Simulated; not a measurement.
**A Fermi-surface study of NbAl$_{3}$ (space group I4/mmm, No. 139)**

Input file:

```yaml
crystal:
  lattice:
    - [-1.91698292, 1.91698292, 4.29245035]
    - [1.91698292, -1.91698292, 4.29245035]
    - [1.91698292, 1.91698292, -4.29245035]
  atoms:
    - { symbol: Al, position: [0.5, 0.5, 0.0] }
    - { symbol: Al, position: [0.75, 0.25, 0.5] }
    - { symbol: Al, position: [0.25, 0.75, 0.5] }
    - { symbol: Nb, position: [0.0, 0.0, 0.0] }
basis:
  ecutwfc: 420
kpoints:
  mp_grid: { grid: [14, 14, 14] }
hamiltonian:
  xc: pbesol
scf:
  occupations: { method: gaussian, width: 0.05 }
output:
  forces: true
  eigenvalues: true
  eigenstates:
    nscf_kmesh: { grid: [24, 24, 24] }
    top_band: c6
    de_dk: true
    localisation: true
  stress: true
checkpoint:
  write: ck
  compress: false
  write_wavefunctions: false
  write_every: 100000
```

Launched as:

```sh
dft run input.yaml --threads 1 --pin off --max-ram 3072MiB --backend cpu --events-out ev --progress --plain --runs-dir out
```

All numbers here come from an electronic-structure code, DFT PBEsol, scalar-relativistic, plane waves, PAW; levels and slopes on a dense k mesh at the converged density. No spin polarisation. k mesh for the levels: 24×24×24. The geometry was not relaxed. The cell comes from a database of computed structures, not from a measurement.

## 1. The sheets

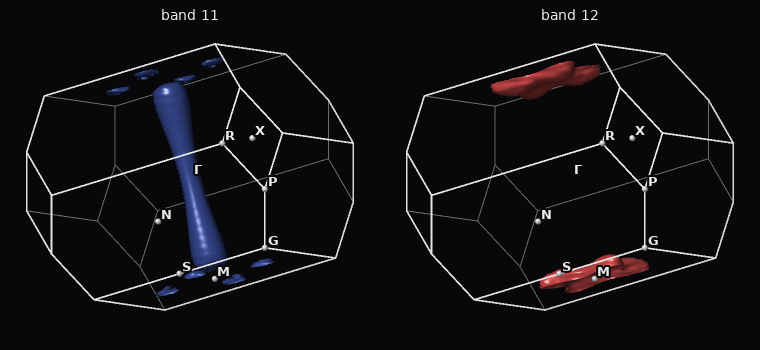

The figure shows the computed Fermi surface of this crystal. Each panel holds one band. The brighter face of a sheet looks towards empty states.

Question: What does each sheet look like, and where are the electron and hole pockets?

Answer: Two bands cross the Fermi level; this is a semimetal: only small electron and hole pockets.

Band 11: one hole pocket centred at Γ (1.1 % of the zone) and specks under 0.04 % of the zone, which the mesh doesn't resolve and which may come from the interpolation.
Band 12: one electron pocket centred at M (1.2 % of the zone).
A pocket cut by a face of the zone is counted once with the part on the opposite face.

Question: What does the calculation give for N(E_F) and the Drude plasma frequency?

Answer: The density of states at the Fermi level is 0.75 states/eV per primitive cell. The intraband plasma frequencies along the cartesian axes x, y and z of the cell as given are 1.5, 1.5 and 1.7 eV.

## 2. Speeds

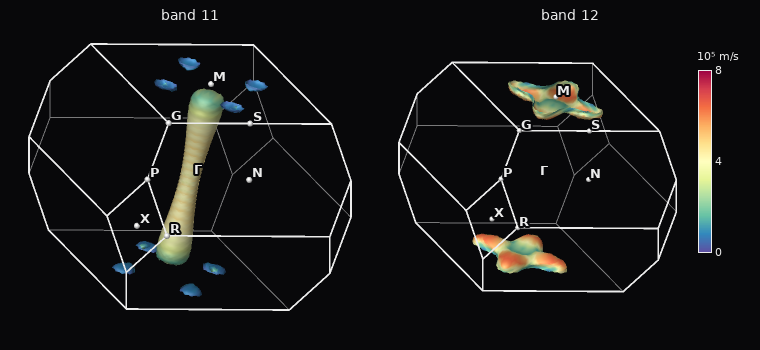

Fermi surface of this crystal, coloured by the Fermi speed.

Question: How fast are the electrons on each sheet?

Answer: Band 11: 0.57 to 4.9 × 10⁵ m/s over most of the sheet, 1.8 × 10⁵ m/s on average over states. Band 12: 1.8 to 6.4 × 10⁵ m/s over most of the sheet, 4.0 × 10⁵ m/s on average over states.

Question: Which of these bands adds most to the density of states at the Fermi level?

Answer: Band 11, with 0.54 of 0.75 states/eV per cell.

## 3. Cuts and bands

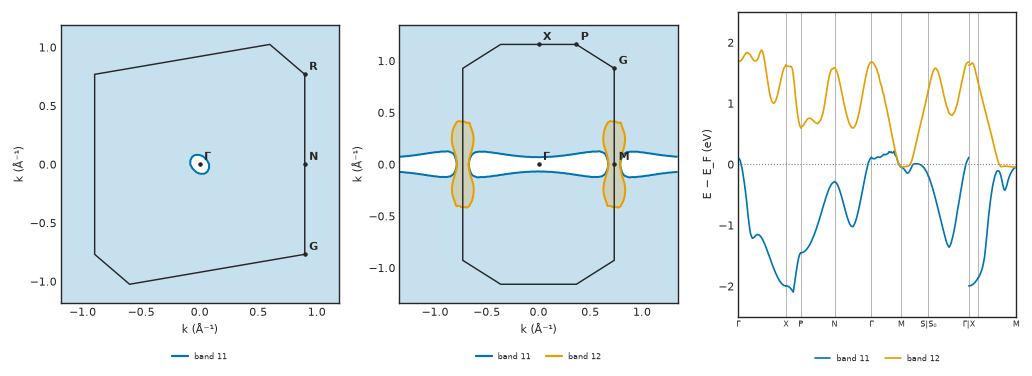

This crystal: cuts through the Fermi surface in the plane through Γ, N and R and the plane through Γ, M and X, filled states shaded, and the bands that cross the Fermi level.

Question: Give each band's level at the labelled points, in eV from the Fermi level.

Answer:
| band | Γ | M | X | P | N |
| --- | --- | --- | --- | --- | --- |
| band 11 | +0.11 | −0.04 | −2.00 | −1.45 | −0.28 |
| band 12 | +1.68 | −0.04 | +1.63 | +0.60 | +1.58 |

Negative values are filled states.

Semilocal functionals overstate band overlaps, so a small overlap like this can be a small gap in truth. Spin-orbit coupling is left out; with Nb it can split, shift or remove sheets. Necks and pockets thinner than about two mesh steps aren't resolved, so separate pockets may in truth be joined.

Cost: 43 s on 1 thread of AMD EPYC 7B13 (Zen 3), with other jobs on the host, peak memory 0.85 GiB.
